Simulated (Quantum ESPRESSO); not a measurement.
# Bands of BiClO along high-symmetry lines

BiClO (space group P4/nmm, No. 129), with a = 3.886 Å and c = 7.349 Å. The bands below were calculated in Quantum ESPRESSO with the PBEsol functional and spin–orbit coupling (a plane-wave cutoff of 1034 eV). Dots are the computed points. Zero is the top of the valence band.

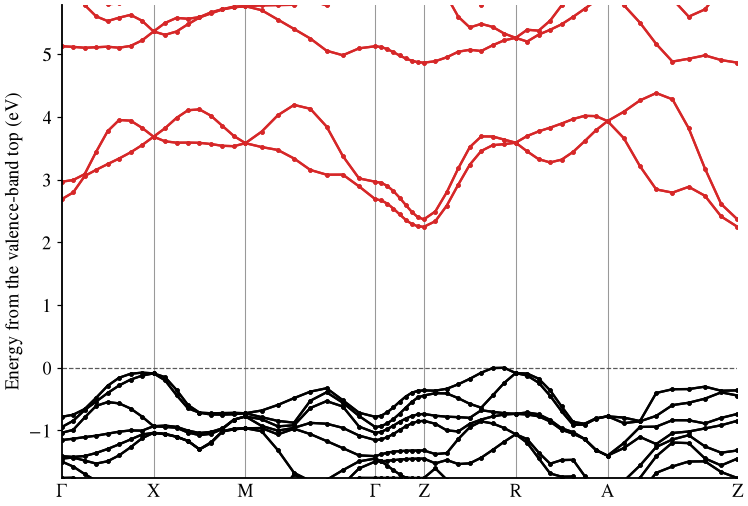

On the lines shown, the highest filled state is between R and Z (about 13 % of the way from R), the lowest empty one at Z. That makes an indirect gap of 2.25 eV. Vertical transitions start at 2.61 eV, at Z. Gaps from PBEsol tend to fall short of measured ones, often by a third or more.

| point | highest filled (eV) | lowest empty (eV) | difference (eV) |
| --- | --- | --- | --- |
| Γ | −0.78 | 2.69 | 3.47 |
| X | −0.09 | 3.69 | 3.77 |
| M | −0.72 | 3.58 | 4.31 |
| Z | −0.36 | 2.25 | 2.61 |
| R | −0.08 | 3.59 | 3.67 |
| A | −0.77 | 3.93 | 4.71 |

Wall times in the study that this comes from, which may hold more runs than are used here (Quantum ESPRESSO's pw.x, PBEsol, spin-orbit, BiClO, 6 atoms, cutoff 76 Ry), all on 16 MPI ranks of Arm Neoverse V1, shared host:

| run | k-mesh | wall time |
| --- | --- | --- |
| SCF | 6×6×4 | 3.5 min |
| bands at fixed density | – | 68 s |

Each time is that of one step. Some steps read the files of earlier runs, which need not all be listed here.

[This study's Quantum ESPRESSO runs used version 7.5.]
